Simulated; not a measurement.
# λ, α²F and ρ(T) of TiSe2 (P-3m1)

How good a conductor is TiSe2 (P-3m1) when only phonons scatter, and how much computing does the answer need?

Calculated with an electronic-structure code; DFT PBE, scalar-relativistic, plane waves, PAW.

### Step 1. The structure

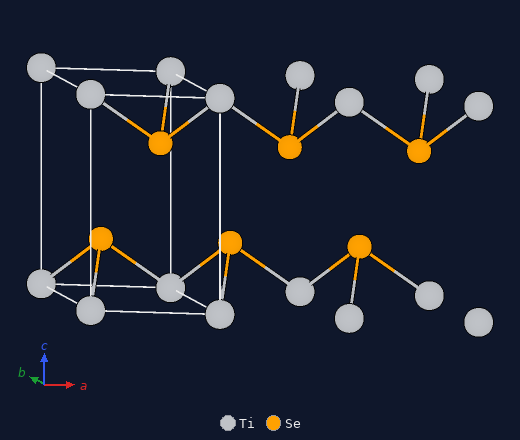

Start, viewed slightly off an axis; titanium light grey, selenium orange. 3×1×1 cells are drawn. Bonds to atoms that aren't drawn are left out. Some periodic images of atoms are drawn too.

### Step 2. Relaxing cell and atoms

Lattice constant and positions set the bands and the force constants, so the cell is relaxed first.

The input, input.yaml:

```yaml
crystal:
  lattice:
    - [3.536, 0.0, 0.0]
    - [-1.768, 3.0622658278, 0.0]
    - [0.0, 0.0, 6.004]
  atoms:
    - { symbol: Ti, position: [0.0, 0.0, 0.0] }
    - { symbol: Se, position: [0.3333333333, 0.6666666667, 0.2552] }
    - { symbol: Se, position: [0.6666666667, 0.3333333333, 0.7448] }
kpoints:
  mp_grid: { grid: [9, 9, 6] }
hamiltonian:
  xc: pbe
scf:
  occupations: { method: gaussian, width: 0.1 }
output:
  forces: true
  stress: true
  eigenvalues: true
  write_density: true
  write_potential: true
  elf: true
  volumetric_format: npy
relax:
  adjacent_minimum: "off"
  f_tol: 0.005
  max_steps: 80
  cell: { stress_tol: 0.05 }
```

Command:

```bash
> dft run input.yaml --threads 4 --pin off --max-ram 10240MiB --backend cpu --events-out ev --progress --plain --runs-dir out
```

Numbers of over 12 decimals in the logs are rounded to 6 here.

The log of the run:

```text
Engine: dft, aarch64-unknown-linux-gnu
Pseudopotentials: kind: paw
Pseudopotential: Ti, paw, valence charge 12, recommended cutoff 420 eV (normal), Ti.paw
Pseudopotential: Se, paw, valence charge 16, recommended cutoff 420 eV (normal), Se.paw
Functional definition: PBE
  parameter kappa = 0.804
  parameter beta = 0.066725
  exchange = pbe_x(kappa = kappa, mu = beta*pi^2/3)
  correlation = pbe_c(beta = beta)
Crystal: 3 atoms, lattice volume = 65.012 Å³
Basis set: ecut = 420 eV, 1287 PW (Γ), exchange–correlation on 48×48×90 points (8 copies of the dense FFT grid, shifted against one another)
Bands: 27, of which v1, the nominal top of the filled ones, is band 22 counted from 1 (21 counted from 0)
Symmetry: 12 space group operations
Space group: P-3m1 (ITA 164), of the structure as read, at distance tolerance 4.0e-5 Å
k-points: 62 of 486
Non-local potential: Ti, projectors of the file, l = 0: 3, l = 1: 2, l = 2: 3, l = 3: 1
Non-local potential: Se, projectors of the file, l = 0: 2, l = 1: 2, l = 2: 3, l = 3: 1
PAW form: soft (Blöchl's): semilocal exchange-correlation on the pseudo side does not see the compensation charge
PAW one-centre angular grid: Ti, 590 points (default); XC on 64 Gauss nodes
PAW one-centre angular grid: Se, 590 points (default); XC on 64 Gauss nodes
Initial density: superposition of atomic densities (neutral atoms: chi_scale 0, normalization atom), corrected by the library's trained network
Initial wavefunctions: pseudopotential atomic-orbital guess
Functional: x = pbe(κ = 0.804, μ = 0.219515), c = pbe(β = 0.066725)
SCF iter   1: F=—  HF=-13441.175726 eV  |F-HF|=—  |Δ(HF+E_count)|=         —  Δρ=2.52e-3  dr2=8.91e-3  ethr=1.77e-3  ⟨swp⟩=5.3  Hψ=6212  notcnv=0
preconditioner: auto → LDOS  [insulator: Δε(μ)=0.106 eV  Ē_g=7.189 eV  σ=0.100 eV  W_gap=0.51  n_scr=22 (ndim 8)  ℏωp=18.4 eV  f_vac=0.032  D(μ)=0.74/eV (n_scr^D=2)  ε∞_Penn≈7.6  β→1.0]
SCF iter   2: F=—  HF=-13441.179539 eV  |F-HF|=—  |Δ(HF+E_count)|=   3.81e-3  Δρ=4.92e-3  dr2=3.49e-2  ethr=2.02e-5  ⟨swp⟩=2.0  Hψ=2752  notcnv=0  defer=32
SCF iter   3: F=—  HF=-13441.175807 eV  |F-HF|=—  |Δ(HF+E_count)|=   3.73e-3  Δρ=4.81e-4  dr2=2.67e-4  ethr=2.02e-5  ⟨swp⟩=2.0  Hψ=2280  notcnv=0  defer=33
SCF iter   4: F=—  HF=-13441.175774 eV  |F-HF|=—  |Δ(HF+E_count)|=   3.34e-5  Δρ=3.65e-5  dr2=1.11e-6  ethr=6.06e-7  ⟨swp⟩=2.3  Hψ=2162  notcnv=0  defer=33
SCF iter   5: F=—  HF=-13441.175773 eV  |F-HF|=—  |Δ(HF+E_count)|=   1.18e-6  Δρ=1.46e-5  dr2=1.97e-7  ethr=2.53e-9  ⟨swp⟩=2.0  Hψ=2941  notcnv=0  defer=32
SCF iter   6: F=-13441.175772 eV  HF=-13441.175772 eV  |F-HF|=8.93e-9  |Δ(HF+E_count)|=   9.78e-8  Δρ=3.13e-6  dr2=8.34e-9  ethr=2.27e-10  ⟨swp⟩=9.9  Hψ=11394  notcnv=0
SCF 1 converged in 6 iterations: F = -13441.175772 eV  dr2 = 8.34e-9
  Residual-converged pass: ⟨swp⟩=1.0  Hψ=1923  notcnv=0  max |occ|·‖R‖ = 7.1e-9 eV (tolerance 1.0e-8 eV)  dr2=8.34e-9  dr2_onsite=7.73e-9  max |Δocc| = 3.4e-11
  greatest PAW one-centre occupation: 1.000 electrons in one spin orbital (limit 2), on the Se atom at site 2 (counted from 0), in its partial waves of l = 2
relax step   1: F+E_penalty+E_count = -13441.17577244 eV  Δ(F+E_penalty+E_count) = +0.000e0 eV  max|allowed force component| = 7.107e-2 eV/Å  Δτ_max = 0.0000 Å  P = +1.457 GPa  Ω = 65.012 Å³  (6 SCF iters, dr2 threshold 1.00e-7 eV, accepted)
Crystal: 3 atoms, lattice volume = 68.974 Å³
Basis set: ecut = 420 eV, 1299 PW (Γ), exchange–correlation on 48×48×90 points (8 copies of the dense FFT grid, shifted against one another)
Initial density: handed on by an earlier stage of this run
Initial wavefunctions: those handed on with the density
iter 1 solved again at ethr=6.34e-4 eV; its pass at ethr=3.10e-3 eV (dr2=2.79e-1 eV) is discarded
SCF iter   1: F=—  HF=-13441.232705 eV  |F-HF|=—  |Δ(HF+E_count)|=         —  Δρ=1.17e-2  dr2=2.78e-1  ethr=6.34e-4  ⟨swp⟩=1.0  Hψ=8362  notcnv=0
preconditioner: auto → LDOS  [metal: Δε(μ)=0.081 eV  Ē_g=7.139 eV  σ=0.100 eV  W_gap=0.43  n_scr=22 (ndim 8)  ℏωp=17.9 eV  f_vac=0.087  D(μ)=0.60/eV (n_scr^D=2)  β→1.0]
SCF iter   2: F=—  HF=-13441.412612 eV  |F-HF|=—  |Δ(HF+E_count)|=   1.80e-1  Δρ=3.49e-2  dr2=2.22e0  ethr=6.32e-4  ⟨swp⟩=4.0  Hψ=3790  notcnv=0  recentre
SCF iter   3: F=—  HF=-13441.200264 eV  |F-HF|=—  |Δ(HF+E_count)|=   2.12e-1  Δρ=5.71e-3  dr2=5.16e-2  ethr=6.32e-4  ⟨swp⟩=3.0  Hψ=2809  notcnv=0  defer=12
SCF iter   4: F=—  HF=-13441.194541 eV  |F-HF|=—  |Δ(HF+E_count)|=   5.72e-3  Δρ=9.24e-4  dr2=7.30e-4  ethr=1.17e-4  ⟨swp⟩=1.9  Hψ=2008  notcnv=0  defer=14
SCF iter   5: F=—  HF=-13441.194591 eV  |F-HF|=—  |Δ(HF+E_count)|=   5.06e-5  Δρ=3.74e-4  dr2=1.55e-4  ethr=1.66e-6  ⟨swp⟩=2.0  Hψ=2695  notcnv=0  defer=14
SCF iter   6: F=—  HF=-13441.194565 eV  |F-HF|=—  |Δ(HF+E_count)|=   2.65e-5  Δρ=1.66e-4  dr2=3.42e-5  ethr=3.52e-7  ⟨swp⟩=2.1  Hψ=2224  notcnv=0  defer=14
SCF iter   7: F=-13441.194562 eV  HF=-13441.194562 eV  |F-HF|=1.18e-8  |Δ(HF+E_count)|=   2.94e-6  Δρ=1.06e-5  dr2=5.19e-8  ethr=6.82e-10  ⟨swp⟩=10.1  Hψ=13300  notcnv=0
SCF 2 converged in 7 iterations: F = -13441.194562 eV  dr2 = 5.19e-8
relax step   2: F+E_penalty+E_count = -13441.19456193 eV  Δ(F+E_penalty+E_count) = -1.879e-2 eV  max|allowed force component| = 9.683e-2 eV/Å  Δτ_max = 0.0701 Å  P = +0.165 GPa  Ω = 68.974 Å³  energy of the carried Pulay correction = -3.014e-4 eV  (7 SCF iters, dr2 threshold 3.00e-7 eV, accepted)
Crystal: 3 atoms, lattice volume = 70.116 Å³
Basis set: ecut = 420 eV, 1335 PW (Γ), exchange–correlation on 48×48×90 points (8 copies of the dense FFT grid, shifted against one another)
iter 1 solved again at ethr=1.51e-5 eV; its pass at ethr=3.10e-3 eV (dr2=6.62e-3 eV) is discarded
SCF iter   1: F=—  HF=-13441.203380 eV  |F-HF|=—  |Δ(HF+E_count)|=         —  Δρ=2.56e-3  dr2=6.28e-3  ethr=1.51e-5  ⟨swp⟩=2.0  Hψ=9230  notcnv=0
preconditioner: auto → LDOS  [metal: Δε(μ)=0.081 eV  Ē_g=7.018 eV  σ=0.100 eV  W_gap=0.43  n_scr=22 (ndim 8)  ℏωp=17.7 eV  f_vac=0.104  D(μ)=0.63/eV (n_scr^D=2)  β→1.0]
SCF iter   2: F=—  HF=-13441.205692 eV  |F-HF|=—  |Δ(HF+E_count)|=   2.31e-3  Δρ=3.20e-3  dr2=2.41e-2  ethr=1.43e-5  ⟨swp⟩=3.2  Hψ=3900  notcnv=0  recentre
SCF iter   3: F=—  HF=-13441.202772 eV  |F-HF|=—  |Δ(HF+E_count)|=   2.92e-3  Δρ=1.18e-3  dr2=1.83e-3  ethr=1.43e-5  ⟨swp⟩=2.0  Hψ=2261  notcnv=0
SCF iter   4: F=—  HF=-13441.202653 eV  |F-HF|=—  |Δ(HF+E_count)|=   1.19e-4  Δρ=2.02e-4  dr2=2.14e-5  ethr=4.16e-6  ⟨swp⟩=2.0  Hψ=1924  notcnv=0
SCF iter   5: F=—  HF=-13441.202650 eV  |F-HF|=—  |Δ(HF+E_count)|=   3.36e-6  Δρ=4.97e-5  dr2=9.99e-7  ethr=4.86e-8  ⟨swp⟩=2.2  Hψ=2864  notcnv=0
SCF iter   6: F=-13441.202650 eV  HF=-13441.202651 eV  |F-HF|=1.52e-8  |Δ(HF+E_count)|=   9.77e-7  Δρ=7.17e-6  dr2=3.65e-8  ethr=6.82e-10  ⟨swp⟩=10.5  Hψ=14455  notcnv=0
SCF 3 converged in 6 iterations: F = -13441.202650 eV  dr2 = 3.65e-8
  Residual-converged pass: ⟨swp⟩=1.0  Hψ=1922  notcnv=0  max |occ|·‖R‖ = 7.0e-9 eV (tolerance 1.0e-8 eV)  dr2=3.65e-8  dr2_onsite=1.28e-8  max |Δocc| = 3.0e-11
relax step   3: F+E_penalty+E_count = -13441.20265049 eV  Δ(F+E_penalty+E_count) = -8.089e-3 eV  max|allowed force component| = 7.847e-2 eV/Å  Δτ_max = 0.0171 Å  P = -0.215 GPa  Ω = 70.116 Å³  energy of the carried Pulay correction = -3.850e-4 eV  (6 SCF iters, dr2 threshold 3.00e-7 eV, accepted)
[... from here on, the SCF cycles and remarks between the steps are left out ...]
relax step   4: F+E_penalty+E_count = -13441.20424176 eV  Δ(F+E_penalty+E_count) = -1.591e-3 eV  max|allowed force component| = 1.164e-3 eV/Å  Δτ_max = 0.0258 Å  P = +0.094 GPa  Ω = 71.030 Å³  energy of the carried Pulay correction = -4.509e-4 eV  (6 SCF iters, dr2 threshold 3.00e-7 eV, accepted)
relax step   5: F+E_penalty+E_count = -13441.20436790 eV  Δ(F+E_penalty+E_count) = -1.261e-4 eV  max|allowed force component| = 5.094e-3 eV/Å  Δτ_max = 0.0088 Å  P = +0.049 GPa  Ω = 71.496 Å³  energy of the carried Pulay correction = -4.841e-4 eV  (6 SCF iters, dr2 threshold 2.63e-8 eV, accepted)
relax step   6: F+E_penalty+E_count = -13441.20437076 eV  Δ(F+E_penalty+E_count) = -2.862e-6 eV  max|allowed force component| = 8.658e-4 eV/Å  Δτ_max = 0.0016 Å  P = -0.003 GPa  Ω = 71.623 Å³  energy of the carried Pulay correction = -4.931e-4 eV  (6 SCF iters, dr2 threshold 6.91e-9 eV, accepted)
relax step   7: F+E_penalty+E_count = -13441.20586576 eV  Δ(F+E_penalty+E_count) = -1.495e-3 eV  max|allowed force component| = 1.215e-3 eV/Å  Δτ_max = 0.0000 Å  P = +0.041 GPa  Ω = 71.623 Å³  stress off target by 1.06e-1 GPa  SCF on the basis re-selected at this cell (its energy is not comparable with the rows above)  (8 SCF iters)
relax step   8: F+E_penalty+E_count = -13441.20617796 eV  Δ(F+E_penalty+E_count) = -3.122e-4 eV  max|allowed force component| = 4.923e-4 eV/Å  Δτ_max = 0.0137 Å  P = +0.019 GPa  Ω = 72.333 Å³  energy of the carried Pulay correction = -5.433e-5 eV  (6 SCF iters, dr2 threshold 2.82e-8 eV, accepted)
relax step   9: F+E_penalty+E_count = -13441.20624733 eV  Δ(F+E_penalty+E_count) = -6.937e-5 eV  max|allowed force component| = 1.706e-3 eV/Å  Δτ_max = 0.0113 Å  P = +0.014 GPa  Ω = 72.922 Å³  energy of the carried Pulay correction = -1.050e-4 eV  (7 SCF iters, dr2 threshold 7.73e-9 eV, accepted)
relax step  10: F+E_penalty+E_count = -13441.20623860 eV  Δ(F+E_penalty+E_count) = +8.729e-6 eV  max|allowed force component| = 4.142e-4 eV/Å  Δτ_max = 0.0034 Å  P = +0.002 GPa  Ω = 73.109 Å³  energy of the carried Pulay correction = -1.223e-4 eV  (7 SCF iters, accepted)
iter 1 solved again at ethr=8.75e-8 eV; its pass at ethr=3.10e-3 eV (dr2=3.85e-5 eV) is discarded
SCF iter   1: F=—  HF=-13441.200938 eV  |F-HF|=—  |Δ(HF+E_count)|=         —  Δρ=5.24e-4  dr2=5.93e-6  ethr=8.75e-8  ⟨swp⟩=3.4  Hψ=10353  notcnv=0
preconditioner: auto → LDOS  [metal: Δε(μ)=0.061 eV  Ē_g=7.003 eV  σ=0.100 eV  W_gap=0.33  n_scr=22 (ndim 8)  ℏωp=17.4 eV  f_vac=0.152  D(μ)=0.69/eV (n_scr^D=2)  β→1.0]
SCF iter   2: F=—  HF=-13441.206342 eV  |F-HF|=—  |Δ(HF+E_count)|=   5.40e-3  Δρ=5.96e-5  dr2=1.24e-5  ethr=1.35e-8  ⟨swp⟩=3.0  Hψ=2364  notcnv=0
SCF iter   3: F=—  HF=-13441.206342 eV  |F-HF|=—  |Δ(HF+E_count)|=   3.29e-7  Δρ=5.91e-5  dr2=6.46e-6  ethr=1.35e-8  ⟨swp⟩=2.0  Hψ=2050  notcnv=0
SCF iter   4: F=—  HF=-13441.206341 eV  |F-HF|=—  |Δ(HF+E_count)|=   8.32e-7  Δρ=1.34e-5  dr2=4.45e-7  ethr=1.35e-8  ⟨swp⟩=1.0  Hψ=1676  notcnv=0
SCF iter   5: F=—  HF=-13441.206340 eV  |F-HF|=—  |Δ(HF+E_count)|=   1.45e-6  Δρ=4.96e-6  dr2=3.26e-8  ethr=1.01e-9  ⟨swp⟩=2.0  Hψ=2060  notcnv=0
SCF iter   6: F=—  HF=-13441.206340 eV  |F-HF|=—  |Δ(HF+E_count)|=   9.40e-8  Δρ=9.87e-7  dr2=1.16e-9  ethr=7.42e-11  ⟨swp⟩=2.0  Hψ=1868  notcnv=0
SCF iter   7: F=—  HF=-13441.206340 eV  |F-HF|=—  |Δ(HF+E_count)|=   4.34e-9  Δρ=1.90e-7  dr2=5.10e-11  ethr=2.63e-12  ⟨swp⟩=2.0  Hψ=2158  notcnv=0
SCF iter   8: F=-13441.206340 eV  HF=-13441.206340 eV  |F-HF|=3.64e-12  |Δ(HF+E_count)|=  4.18e-11  Δρ=1.19e-8  dr2=2.18e-13  ethr=1.00e-12  ⟨swp⟩=6.2  Hψ=6841  notcnv=0
SCF 11 converged in 8 iterations: F = -13441.206340 eV  dr2 = 2.18e-13
relax step  11: F+E_penalty+E_count = -13441.20633973 eV  Δ(F+E_penalty+E_count) = -1.011e-4 eV  max|allowed force component| = 3.749e-4 eV/Å  Δτ_max = 0.0000 Å  P = -0.002 GPa  Ω = 73.109 Å³  stress off target by 3.06e-3 GPa  SCF on the basis re-selected at this cell (its energy is not comparable with the rows above)  (8 SCF iters)
basis re-selected at this cell: Δ(F+E_penalty+E_count) = -1.011e-4 eV, ΔP = -0.004 GPa vs the last step (what re-selecting the basis moved, of the pressure what is left beyond the Pulay correction that the steps carried, after the strain that the cell walked since its last selection, with what the two solves' SCF thresholds leave and, on support functions, any second-order correction that the steps lacked; it is no m [...]
SCF converged after 8 iterations
Free energy (F): -13441.206340 eV
Harris-Foulkes:  -13441.206340 eV  (|F-HF|=3.64e-12)
Internal energy: -13441.202866 eV  (E = F + TS)
E sigma→0 (E₀):  -13441.204603 eV
Entropy (-TS):   -0.003474 eV (-1.158 meV/atom)
Fermi energy:    7.912688 eV
--- Per-component energies (eV) ---
  E_band       = -993.957731
  E_kinetic    = 508.379975
  E_local      = -6634.590145  (includes V_loc(G=0)·N_el)
  E_nonlocal   = -1185.221417
  E_hartree    = 3183.615826
  E_xc         = -306.502225
  E_vxc        = -319.061836  (∫ρ·V_xc dr)
  E_paw        = -4868.833595  (= ΣΔE_a)
  E_vpaw       = 269.305147  (= ΣTr[D̂ρ^β])
  E_aug_tail   = -0.001091  (compensation charges beyond the density's cutoff)
  E_ewald      = -4138.050194
  E_smearing   = -0.003474  (= −TS)
  E_closure    = -0.000000  (closes the sum)
  Σ components = -13441.206340   (vs F -13441.206340, Δ=0.00e0)
--- Forces (eV/Å), atoms counted from 1 ---
  atom   1  Ti     0.00000000    -0.00000000     0.00000000
  atom   2  Se     0.00000000     0.00000000     0.00037491
  atom   3  Se    -0.00000000    -0.00000000    -0.00037491
  max |Σ_I F_I| component: 1.08e-19 eV/Å
--- Stress (GPa, compression-positive) ---
       -0.003057       0.000000       0.000000
        0.000000      -0.003057       0.000000
        0.000000       0.000000       0.001020
  P = ⅓ Tr σ = -0.0017 GPa (-0.017 kbar)
--- Band table (eV; the first three rows and the last of 62) ---
  k-point 0: bands = [... 18 lower, 5.7602, 7.3671, 8.4104, 8.4104, 8.4331, 8.4331, 8.6050, 11.3791, ... 1 higher]
  k-point 1: bands = [... 18 lower, 5.7630, 6.9606, 8.4089, 8.4089, 8.4208, 8.4208, 8.7702, 11.4006, ... 1 higher]
  k-point 2: bands = [... 18 lower, 5.7688, 6.2587, 8.3935, 8.3935, 8.4088, 8.4088, 8.9462, 11.4434, ... 1 higher]
  k-point 61: bands = [... 18 lower, 4.0966, 5.1848, 5.7812, 5.7812, 9.0670, 9.2934, 9.2934, 11.0549, ... 1 higher]
--- Relaxed structure (9 steps of the walk, 9 accepted, 2 SCFs on fresh bases) ---
  F+E_penalty+E_count = -13441.20633973 eV   max|allowed force component| = 3.749e-4 eV/Å   (the final SCF, on the basis selected at the relaxed cell)
  cell:  # Å, volume = 73.1088 Å³
    - [3.542703, 0, 5.5385722401041854e-17]
    - [-1.771352, 3.068071, -1.3846430600260477e-17]
    - [9.404295172366113e-17, 2.7147861746521338e-17, 6.72619681688]
  atoms:
    - { symbol: Ti, position: [0, 0, 9.63093202296695e-19] }
    - { symbol: Se, position: [0.333333, 0.666667, 0.229906] }
    - { symbol: Se, position: [0.666667, 0.333333, 0.770094] }
```

Run time: 17 s. Hardware: 4 threads of Arm Neoverse V2, shared host; peak memory 0.46 GiB; 62 s of CPU time.

Relaxation path:

| step | energy less that of the first step (eV) | largest force component (eV/Å) | pressure (GPa) | volume (Å³) |
| --- | --- | --- | --- | --- |
| 1 | 0.0000 | 0.0711 | 1.46 | 65.01 |
| 2 | -0.0188 | 0.0968 | 0.16 | 68.97 |
| 3 | -0.0269 | 0.0785 | -0.22 | 70.12 |
| 4 | -0.0285 | 0.0012 | 0.09 | 71.03 |
| 5 | -0.0286 | 0.0051 | 0.05 | 71.50 |
| 6 | -0.0286 | 0.0009 | 0.00 | 71.62 |
| 7* | -0.0301 | 0.0012 | 0.04 | 71.62 |
| 8 | -0.0304 | 0.0005 | 0.02 | 72.33 |
| 9 | -0.0305 | 0.0017 | 0.01 | 72.92 |
| 10 | -0.0305 | 0.0004 | 0.00 | 73.11 |
| 11* | -0.0306 | 0.0004 | 0.00 | 73.11 |

Relaxation steps marked * repeat the geometry before them on a plane-wave basis chosen anew for their cell, so energy and pressure can jump there.

Forces are held to the 12 operations that the run works with; a distortion that breaks them can't arise in this run.

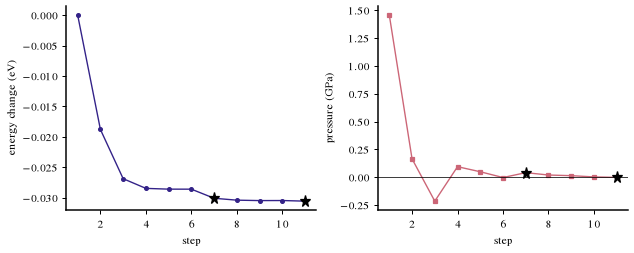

Energy and pressure along the relaxation. Stars mark steps on a basis chosen anew.

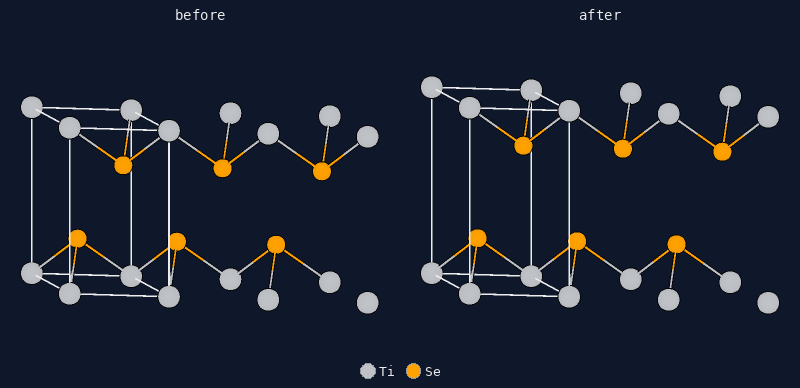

The structure before and after the relaxation, drawn at the same scale. Bonds to atoms that aren't drawn are left out.

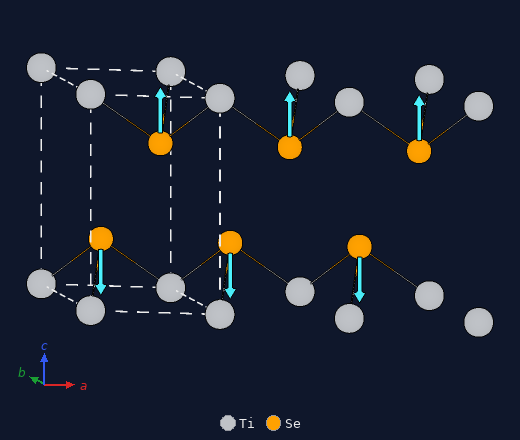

Displacements in the relaxation, exaggerated, measured against the changing cell; the longest in the cell stands for 0.17 Å. Bonds to atoms that aren't drawn are left out. 3×1×1 cells are drawn. Some periodic images of atoms are drawn too.

| cell as run | before | after | change |
| --- | --- | --- | --- |
| a (Å) | 3.536 | 3.543 | +0.2 % |
| b (Å) | 3.536 | 3.543 | +0.2 % |
| c (Å) | 6.004 | 6.726 | +12.0 % |
| volume (Å³/atom) | 21.67 | 24.37 | +12.5 % |

The atoms that moved most (Å, as changes of fractional coordinates times the final cell):

| atom | dx | dy | dz | length |
| --- | --- | --- | --- | --- |
| Se2 | 0.000 | 0.000 | -0.170 | 0.170 |
| Se3 | 0.000 | 0.000 | 0.170 | 0.170 |

The relaxed structure:

```
Ti Se
1.0
     3.54270    0.00000    0.00000
    -1.77135    3.06807    0.00000
     0.00000    0.00000    6.72620
Ti Se
1 2
Direct
  0.00000 0.00000 0.00000
  0.33333 0.66667 0.22991
  0.66667 0.33333 0.77009
```

This step gave:

```yaml
pressure: -0.001698 GPa
volume_per_atom: 24.37 Å³
metallic_on_mesh: yes
gap_on_the_k_mesh: 0 eV
```

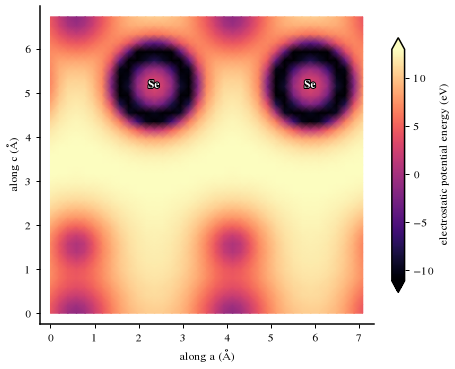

Electrostatic potential energy in the ac plane at fractional y = 0.333, with atoms of Se within 0.2 Å of it. With pseudopotentials it is smooth inside the atoms' cores, unlike the true potential.

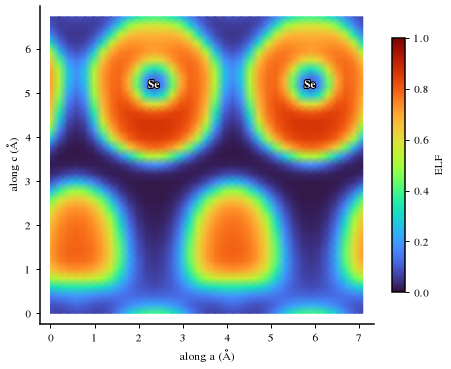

ELF in the ac plane at fractional y = 0.333, with atoms of Se within 0.2 Å of it. It is the smooth field of the valence electrons, not physical close to the nuclei.

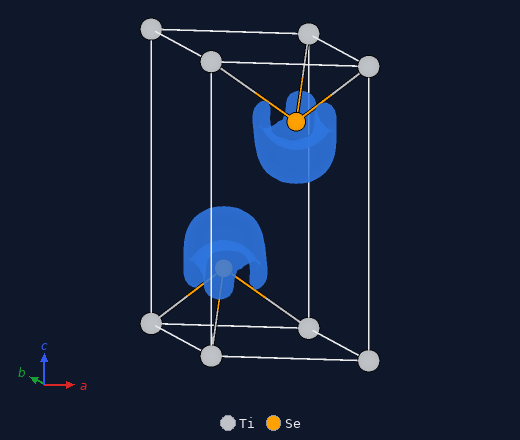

Surface of ELF = 0.79. Bonds to atoms that aren't drawn are left out.

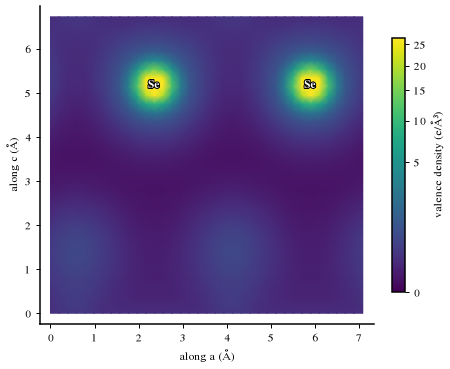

Valence density in the ac plane at fractional y = 0.333, with atoms of Se within 0.2 Å of it. It is the smooth field of the valence electrons, not physical close to the nuclei. The colour scale is stretched toward low values.

The largest force is now 3.7e-4 eV/Å and the largest stress component 0.0031 GPa.

(Continued in part 2 of 5.)

[Logs are printed without paths, hosts, clocks, repeated set-up lines and the standing remarks that a program may print on its own settings, such as how far it seeks lower states.]

[Hosts, paths, dates, database ids (printed as entryN), source tags and the programs' standing remarks are cut or masked in the printed files.]
